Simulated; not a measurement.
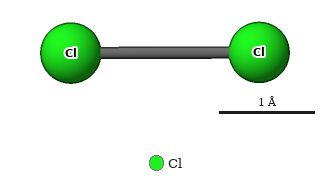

*The structure as given in the input (ball-and-stick view, seen on its broad side).*

## Single-point calculation of Cl₂

The run: single-point calculation of Cl₂. Method and program: RKS r2SCAN-D4/def2-TZVPPD.

The input adds 3 ghost centres (basis functions without nuclei or electrons, not drawn) at the places of a partner molecule, so the energy is that in the basis of the pair. The geometry: rigid move from PBE0-D4/def2-TZVP.

Input:
```yaml
crystal:
  periodic: [false, false, false]
  atoms:
    - {symbol: Cl, position_ang: [-0.342160, -0.118502, 3.376254]}
    - {symbol: Cl, position_ang: [0.346103, -0.111683, 5.237046]}
basis:
  gaussian:
    orbitals: "def2-TZVPPD.json"
    ghost_atoms:
      - {symbol: O, position_ang: [-0.914060, -0.044438, -1.149244]}
      - {symbol: C, position_ang: [0.000246, 0.049621, -1.853589]}
      - {symbol: O, position_ang: [0.911353, 0.143430, -2.558036]}
hamiltonian: {xc: r2scan, dispersion: d4}
```

Hardware: 4 threads of Intel Xeon @ 2.50GHz, 31 GiB of memory available, shared host.

Run as:
```bash
dft run in.yaml --threads 4 --pin off --events-out ev --progress --plain --max-ram 9574MiB
```

What the program printed:
```
Functional definition: r2SCAN
  name "r2SCAN"
  cite "Furness, Kaplan, Ning, Perdew & Sun, J. Phys. Chem. Lett. 11, 8208 (2020) doi:10.1021/acs.jpclett.0c02405"
  cite "Furness, Kaplan, Ning, Perdew & Sun, J. Phys. Chem. Lett. 11, 9248 (2020) doi:10.1021/acs.jpclett.0c03077"
  parent r2scan
  parameter k0 = 0.174
  parameter k1 = 0.065
  parameter a1 = 4.9479
  exchange = r2scan_x(k0 = k0, k1 = k1, a1 = a1)
  correlation = r2scan_c
1168 factors; their error is unknown
mean field evaluation 1: about -25043.3691 eV, gradient 7.6e0 eV
mean field evaluation 2: about -25043.4395 eV, gradient 3.6e0 eV
mean field evaluation 4: about -25043.4568 eV, gradient 1.2e-1 eV
mean field evaluation 8: about -25043.4484 eV, gradient 7.3e-3 eV
mean field -25043.44836117 eV, -920.3297522139 hartree, gradient 6.2e-5 eV, S^2 0.000000; 0 other end points of the search recorded, 0 dependent functions left out
reference -25043.44838005 eV, -920.3297529079 hartree; 17, 17 occupied and 202, 202 virtual orbitals, 1168 factors
Total energy: -25043.45441512 eV, -920.3299746924 hartree
```

Results in brief:

```tsv
quantity	value
outcome	converged
total energy	−25043.4544 eV
mean-field energy	−25043.4484 eV
dispersion energy	−0.0060 eV
SCF solution under orbital rotations	stable
wall time	1.9 s (CPU time 5.8 s)
peak memory	0.44 GiB
```
